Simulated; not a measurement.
# NH4+ (singlet): correlated methods under varied settings at scale of all distances = 1.283

Aim: run NH4+ (singlet) at one geometry under a spread of methods, basis sets, frozen cores, active spaces and options, and see what each costs and gives.

Program: an electronic-structure code, Gaussian basis. Level of theory: the settings change from run to run. These are calculated values, not measurements.

## (1) What is computed

The geometry derives from a PBE0/def2-TZVP stationary point (not a proven minimum). All distances are scaled together.

5 atoms, charge 1, spin multiplicity 1.

Atoms are counted from 1 here; the program's logs count them from 0.

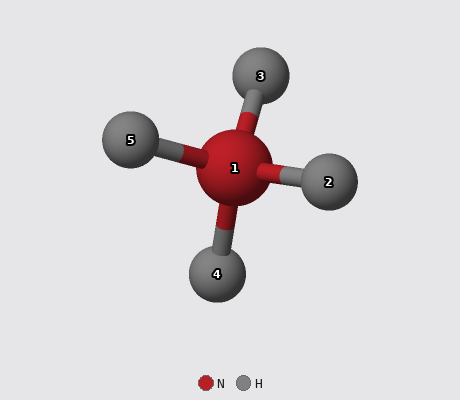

The structure; nitrogen red, hydrogen grey; atoms are numbered from 1 in the order of the file.

## (2) CASCI(6,5)/6-31G

in.yaml

```yaml
crystal:
  periodic: [false, false, false]
  atoms:
    - {symbol: N, position_ang: [0.000000, 0.000000, 0.000000]}
    - {symbol: H, position_ang: [0.757410, 0.759924, 0.757244]}
    - {symbol: H, position_ang: [-0.760718, -0.754720, 0.759131]}
    - {symbol: H, position_ang: [-0.755665, 0.756454, -0.762444]}
    - {symbol: H, position_ang: [0.758973, -0.761658, -0.753931]}
basis:
  gaussian: {orbitals: 6-31G}
total_charge: 1
correlation: {active_space: {window: {electrons: 6, orbitals: 5}, fixed_orbitals: true}}
```

The run is started by

```
> dft run in.yaml --threads 1 --pin off --events-out ev --progress --plain --max-ram 2393MiB
```

The program printed:

```text
Functional definition: HF
  name "HF"
  cite "Fock, Z. Phys. 61, 126 (1930) doi:10.1007/BF01340294"
  parent pbe
  exchange = exact_x
  correlation = 0
260 factors; integrals over basis functions are off by at most 2.3e-4 eV
mean field evaluation 1: about -1528.5930 eV, gradient 4.6e1 eV
mean field evaluation 2: about -1528.5913 eV, gradient 4.6e1 eV
mean field evaluation 4: about -1533.0020 eV, gradient 8.6e-1 eV
mean field evaluation 8: about -1533.0042 eV, gradient 5.7e-5 eV
mean field -1533.00416677 eV, -56.3368640213 hartree, gradient 2.5e-6 eV, S^2 0.000000; 0 other end points of the search recorded, 0 dependent functions left out
reference -1533.00416677 eV, -56.3368640213 hartree; 5, 5 occupied and 12, 12 virtual orbitals, 260 factors
state -1533.27598578 eV, -56.3468531855 hartree
WARN: the results are in doubt because the space or a class takes a part of the degenerate orbitals at -1.3849 eV
Total energy: -1533.27598578 eV, -56.3468531855 hartree
In doubt: the space or a class takes a part of the degenerate orbitals at -1.3849 eV
```

Wall time 0.12 s (1 thread of AMD EPYC 7R43, shared host).

From the report: 28 determinants; active occupations 2.00, 2.00, 1.99, 0.01, 0.01. Mind the lines of doubt at the end of the log.

## (3) CASSCF(6,5)/6-31G*

in.yaml, as its differences from that of step 2:

```diff
@@ -9,4 +9,4 @@
 basis:
-  gaussian: {orbitals: 6-31G}
+  gaussian: {orbitals: "6-31G*"}
 total_charge: 1
-correlation: {active_space: {window: {electrons: 6, orbitals: 5}, fixed_orbitals: true}}
+correlation: {active_space: {window: {electrons: 6, orbitals: 5}, states: [{multiplicity: 1, weights: [1, 0.5, 0.5, 1]}], root: 0}}
```

Same command.

The program printed:

```text
Functional definition: HF
  name "HF"
  cite "Fock, Z. Phys. 61, 126 (1930) doi:10.1007/BF01340294"
  parent pbe
  exchange = exact_x
  correlation = 0
453 factors; integrals over basis functions are off by at most 8.9e-8 eV
mean field evaluation 1: about -1528.8882 eV, gradient 4.6e1 eV
mean field evaluation 2: about -1528.8858 eV, gradient 4.6e1 eV
mean field evaluation 4: about -1533.3642 eV, gradient 1.3e0 eV
mean field evaluation 8: about -1533.3696 eV, gradient 1.2e-4 eV
mean field -1533.36960996 eV, -56.3502938107 hartree, gradient 1.8e-6 eV, S^2 0.000000; 0 other end points of the search recorded, 0 dependent functions left out
reference -1533.36960996 eV, -56.3502938107 hartree; 5, 5 occupied and 18, 18 virtual orbitals, 453 factors
state -1534.07302218 eV, -56.3761437331 hartree
state -1523.69464126 eV, -55.9947452689 hartree
state -1523.11404799 eV, -55.9734088599 hartree
state -1523.03868749 eV, -55.9706394126 hartree
Total energy: -1534.07302218 eV, -56.3761437331 hartree
```

It took 0.21 s on 1 thread of AMD EPYC 7R43, shared host.

From the report: 100 determinants; active occupations (of the averaged states) 1.83, 1.80, 1.64, 0.65, 0.07.

## (4) CCSD(T) on RHF/def2-mTZVP

in.yaml, as its differences from that of step 3:

```diff
@@ -9,4 +9,5 @@
 basis:
-  gaussian: {orbitals: "6-31G*"}
+  gaussian: {orbitals: def2-mTZVP}
 total_charge: 1
-correlation: {active_space: {window: {electrons: 6, orbitals: 5}, states: [{multiplicity: 1, weights: [1, 0.5, 0.5, 1]}], root: 0}}
+magnetization: {spin_polarized: false}
+correlation: {method: ccsd_t, electrons: outside_noble_gas}
```

Launched as before.

The program printed (excerpt; [...] marks lines left out):

```text
Functional definition: HF
  name "HF"
  cite "Fock, Z. Phys. 61, 126 (1930) doi:10.1007/BF01340294"
  parent pbe
[...]
301 factors; integrals over basis functions are off by at most 8.6e-4 eV
[...]
mean field -1533.90765129 eV, -56.3700664648 hartree, gradient 2.3e-6 eV, S^2 0.000000; 0 other end points of the search recorded, 0 dependent functions left out
1 core orbitals not correlated: weight in the atoms' cores, before any rotation towards them, 1.000 or more for the frozen orbitals, at most 0.000 for the correlated occupied ones
reference -1533.90765129 eV, -56.3700664648 hartree; 4, 4 occupied and 26, 26 virtual orbitals, 301 factors
second order -5.71669578 eV of doubles, -0.00000000 eV of singles
cycle   1  -5.86870057 eV  change   -1.5e-1 eV  update   6.3e-2
[...]
cycle   8  -6.20733192 eV  change   -7.2e-6 eV  update   8.3e-6
perturbative correction -0.19352231 eV, -0.0071118136 hartree
Total energy: -1540.30850551 eV, -56.6052935189 hartree
```

It took 0.24 s on 1 thread of AMD EPYC 7R43, shared host.

From the report: correlation -6.4009 eV; T1 0.010; largest double amplitude 0.06.

## (5) BCCD on RHF/aug-cc-pVDZ

in.yaml, as its differences from that of step 4:

```diff
@@ -9,5 +9,6 @@
 basis:
-  gaussian: {orbitals: def2-mTZVP}
+  gaussian: {orbitals: aug-cc-pVDZ}
 total_charge: 1
 magnetization: {spin_polarized: false}
-correlation: {method: ccsd_t, electrons: outside_noble_gas}
+correlation: {method: bccd, electrons: all}
+scf: {lower_state_search: light}
```

Same command.

The program printed (excerpt; [...] marks lines left out):

```text
Functional definition: HF
  name "HF"
  cite "Fock, Z. Phys. 61, 126 (1930) doi:10.1007/BF01340294"
  parent pbe
[...]
570 factors; integrals over basis functions are off by at most 5.8e-4 eV
[...]
mean field -1533.88927016 eV, -56.3693909709 hartree, gradient 1.5e-6 eV, S^2 0.000000; 0 other end points of the search recorded, 0 dependent functions left out
reference -1533.88927016 eV, -56.3693909709 hartree; 5, 5 occupied and 54, 54 virtual orbitals, 570 factors
second order -6.17255861 eV of doubles, -0.00000000 eV of singles
cycle   1  -6.36631124 eV  change   -1.9e-1 eV  update   5.9e-2
[...]
cycle   9  -6.65356979 eV  change    4.3e-6 eV  update   4.3e-6
Total energy: -1540.54283995 eV, -56.6139051509 hartree
```

Wall time 0.82 s (1 thread of AMD EPYC 7R43, shared host).

From the report: correlation -6.6536 eV; largest double amplitude 0.03.

## (6) BCCD(T) on RHF/STO-3G

in.yaml, as its differences from that of step 5:

```diff
@@ -9,6 +9,7 @@
 basis:
-  gaussian: {orbitals: aug-cc-pVDZ}
+  gaussian: {orbitals: STO-3G}
 total_charge: 1
 magnetization: {spin_polarized: false}
-correlation: {method: bccd, electrons: all}
-scf: {lower_state_search: light}
+hamiltonian: {pseudopotentials: {relativity: none}}
+correlation: {method: bccd_t, electrons: valence}
+accuracy: high
```

The command is unchanged.

The program printed (excerpt; [...] marks lines left out):

```text
Functional definition: HF
  name "HF"
  cite "Fock, Z. Phys. 61, 126 (1930) doi:10.1007/BF01340294"
  parent pbe
[...]
125 factors; integrals over basis functions are off by at most 1.3e-8 eV
[...]
mean field -1515.28827309 eV, -55.6858169369 hartree, gradient 8.5e-8 eV, S^2 0.000000; 0 other end points of the search recorded, 0 dependent functions left out
1 core orbitals not correlated: weight in the atoms' cores, before any rotation towards them, 1.000 or more for the frozen orbitals, at most 0.000 for the correlated occupied ones
reference -1515.28827309 eV, -55.6858169369 hartree; 4, 4 occupied and 4, 4 virtual orbitals, 125 factors
second order -2.84146004 eV of doubles, -0.00000000 eV of singles
cycle   1  -3.34278675 eV  change   -5.0e-1 eV  update   7.0e-2
[...]
cycle  16  -3.73366235 eV  change  -1.1e-10 eV  update  2.3e-10
perturbative correction -0.03417821 eV, -0.0012560259 hartree
Total energy: -1519.05611365 eV, -55.8242825235 hartree
```

Run time: 0.18 s. Hardware: 1 thread of AMD EPYC 7R43, shared host.

From the report: correlation -3.7678 eV; largest double amplitude 0.11.

## (7) HF/6-31G

in.yaml, as its differences from that of step 6:

```diff
@@ -9,7 +9,7 @@
 basis:
-  gaussian: {orbitals: STO-3G}
+  gaussian: {orbitals: 6-31G}
 total_charge: 1
 magnetization: {spin_polarized: false}
-hamiltonian: {pseudopotentials: {relativity: none}}
-correlation: {method: bccd_t, electrons: valence}
+hamiltonian: {xc: hf, pseudopotentials: {relativity: scalar}}
 accuracy: high
+output: {orbitals: {seedname: orbitals}}
```

Same command.

The program printed:

```text
Functional definition: HF
  name "HF"
  cite "Fock, Z. Phys. 61, 126 (1930) doi:10.1007/BF01340294"
  parent pbe
  exchange = exact_x
  correlation = 0
415 factors; integrals over basis functions are off by at most 3.1e-9 eV
mean field evaluation 1: about -1529.3299 eV, gradient 4.6e1 eV
mean field evaluation 2: about -1529.3283 eV, gradient 4.6e1 eV
mean field evaluation 4: about -1533.7443 eV, gradient 8.6e-1 eV
mean field evaluation 8: about -1533.7465 eV, gradient 5.8e-5 eV
mean field -1533.74653916 eV, -56.3641457033 hartree, gradient 1.3e-8 eV, S^2 0.000000; 0 other end points of the search recorded, 0 dependent functions left out
reference -1533.74653916 eV, -56.3641457033 hartree; 5, 5 occupied and 12, 12 virtual orbitals, 415 factors
Total energy: -1533.74653916 eV, -56.3641457033 hartree
Relativity: scalar
```

It took 0.12 s on 1 thread of AMD EPYC 7R43, shared host.

## (8) CASSCF(4,6)/6-31G

in.yaml, as its differences from that of step 7:

```diff
@@ -11,5 +11,2 @@
 total_charge: 1
-magnetization: {spin_polarized: false}
-hamiltonian: {xc: hf, pseudopotentials: {relativity: scalar}}
-accuracy: high
-output: {orbitals: {seedname: orbitals}}
+correlation: {active_space: {window: {electrons: 4, orbitals: 6}, states: [{multiplicity: 1, weights: [1, 1, 0.5, 1]}], root: 3}}
```

Launched as before.

The program printed:

```text
Functional definition: HF
  name "HF"
  cite "Fock, Z. Phys. 61, 126 (1930) doi:10.1007/BF01340294"
  parent pbe
  exchange = exact_x
  correlation = 0
404 factors; integrals over basis functions are off by at most 6.0e-8 eV
mean field evaluation 1: about -1528.5930 eV, gradient 4.6e1 eV
mean field evaluation 2: about -1528.5913 eV, gradient 4.6e1 eV
mean field evaluation 4: about -1533.0021 eV, gradient 8.6e-1 eV
mean field evaluation 8: about -1533.0043 eV, gradient 5.7e-5 eV
mean field -1533.00427244 eV, -56.3368679045 hartree, gradient 2.6e-6 eV, S^2 0.000000; 0 other end points of the search recorded, 0 dependent functions left out
reference -1533.00427244 eV, -56.3368679045 hartree; 5, 5 occupied and 12, 12 virtual orbitals, 404 factors
state -1534.40469623 eV, -56.3883325295 hartree
state -1523.71084342 eV, -55.9953406873 hartree
state -1523.53428327 eV, -55.9888522217 hartree
state -1521.99809474 eV, -55.9323983344 hartree
Total energy: -1521.99809474 eV, -55.9323983344 hartree
```

Run time: 1.1 s. Hardware: 1 thread of AMD EPYC 7R43, shared host.

From the report: 225 determinants; active occupations (of the averaged states) 1.80, 1.41, 0.44, 0.30, 0.04, 0.01.

## (9) CCSDT(Q)/B on RHF/cc-pVDZ

in.yaml, as its differences from that of step 8:

```diff
@@ -9,4 +9,5 @@
 basis:
-  gaussian: {orbitals: 6-31G}
+  gaussian: {orbitals: cc-pVDZ}
 total_charge: 1
-correlation: {active_space: {window: {electrons: 4, orbitals: 6}, states: [{multiplicity: 1, weights: [1, 1, 0.5, 1]}], root: 3}}
+magnetization: {spin_polarized: false}
+correlation: {method: ccsdt_q_b, electrons: valence}
```

Launched as before.

The program printed (excerpt; [...] marks lines left out):

```text
Functional definition: HF
  name "HF"
  cite "Fock, Z. Phys. 61, 126 (1930) doi:10.1007/BF01340294"
  parent pbe
[...]
637 factors; integrals over basis functions are off by at most 1.8e-7 eV
[...]
mean field -1533.86500405 eV, -56.3684992078 hartree, gradient 1.9e-6 eV, S^2 0.000000; 0 other end points of the search recorded, 0 dependent functions left out
1 core orbitals not correlated: weight in the atoms' cores, before any rotation towards them, 1.000 or more for the frozen orbitals, at most 0.000 for the correlated occupied ones
reference -1533.86500405 eV, -56.3684992078 hartree; 4, 4 occupied and 29, 29 virtual orbitals, 637 factors
second order -5.86651644 eV of doubles, -0.00000000 eV of singles
cycle   1  -6.06969316 eV  change   -2.0e-1 eV  update   6.8e-2
[...]
cycle  12  -6.56117187 eV  change   -1.4e-7 eV  update   2.5e-7
perturbative correction -0.01990510 eV, -0.0007314989 hartree
Total energy: -1540.44608102 eV, -56.6103493257 hartree
```

It took 1.5 s on 1 thread of AMD EPYC 7R43, shared host.

From the report: correlation -6.5811 eV; T1 0.011; largest double amplitude 0.07.

## (10) CISD/cc-pVDZ

in.yaml, as its differences from that of step 9:

```diff
@@ -11,3 +11,2 @@
 total_charge: 1
-magnetization: {spin_polarized: false}
-correlation: {method: ccsdt_q_b, electrons: valence}
+correlation: {active_space: {ras: {orbitals: [4, 0, 29], electrons: 8, max_holes: 2, max_particles: 2}, fixed_orbitals: true}}
```

Same command.

The program printed:

```text
Functional definition: HF
  name "HF"
  cite "Fock, Z. Phys. 61, 126 (1930) doi:10.1007/BF01340294"
  parent pbe
  exchange = exact_x
  correlation = 0
318 factors; integrals over basis functions are off by at most 1.1e-3 eV
mean field evaluation 1: about -1529.0471 eV, gradient 4.7e1 eV
mean field evaluation 2: about -1529.0467 eV, gradient 4.7e1 eV
mean field evaluation 4: about -1533.8541 eV, gradient 1.6e0 eV
mean field evaluation 8: about -1533.8650 eV, gradient 2.2e-4 eV
mean field -1533.86501212 eV, -56.3684995045 hartree, gradient 1.9e-6 eV, S^2 0.000000; 0 other end points of the search recorded, 0 dependent functions left out
reference -1533.86501212 eV, -56.3684995045 hartree; 5, 5 occupied and 29, 29 virtual orbitals, 318 factors
state -1539.83936408 eV, -56.5880528892 hartree
Total energy: -1539.83936408 eV, -56.5880528892 hartree
```

Run time: 0.54 s. Hardware: 1 thread of AMD EPYC 7R43, shared host.

From the report: 4,835 determinants.

## (11) The runs in one table

Where basis and cores are those of an earlier FCI/6-31G run (-1537.7764 eV), and the state is the same kind, the miss against it is given. † marks a result that the program doubts.

```
                                           level         correlated  functions  energy (eV)  from FCI (meV)    time
                              CASCI(6,5)/6-31G †                            17   -1533.2760          4500.5  0.12 s
  CASSCF(6,5)/6-31G* (lowest root of an average)                            23   -1534.0730                  0.21 s
                       CCSD(T) on RHF/def2-mTZVP  outside noble gas         31   -1540.3085                  0.24 s
                         BCCD on RHF/aug-cc-pVDZ                all         59   -1540.5428                  0.82 s
                           BCCD(T) on RHF/STO-3G            valence          9   -1519.0561                  0.18 s
                       HF/6-31G (relativity set)                            17   -1533.7465                  0.12 s
CASSCF(4,6)/6-31G (excited root 3 of an average)                            17   -1521.9981                   1.1 s
                       CCSDT(Q)/B on RHF/cc-pVDZ            valence         34   -1540.4461                   1.5 s
                                    CISD/cc-pVDZ  outside noble gas         34   -1539.8394                  0.54 s
```

## (12) Summary of results

| quantity | value |
| --- | --- |
| runs | 9 |
| quickest | CASCI(6,5)/6-31G †, 0.12 s |
| slowest | CCSDT(Q)/B on RHF/cc-pVDZ, 1.5 s |

What this shows: Total energies in different bases, with other cores or another treatment of relativity can't be set against each other. CCSDT(Q)/B on RHF/cc-pVDZ took 13 times as long as CASCI(6,5)/6-31G †; the jobs differ in more than the method. Hartree-Fock, CASSCF and CASCI lack dynamic correlation by design, so their misses are mostly that.
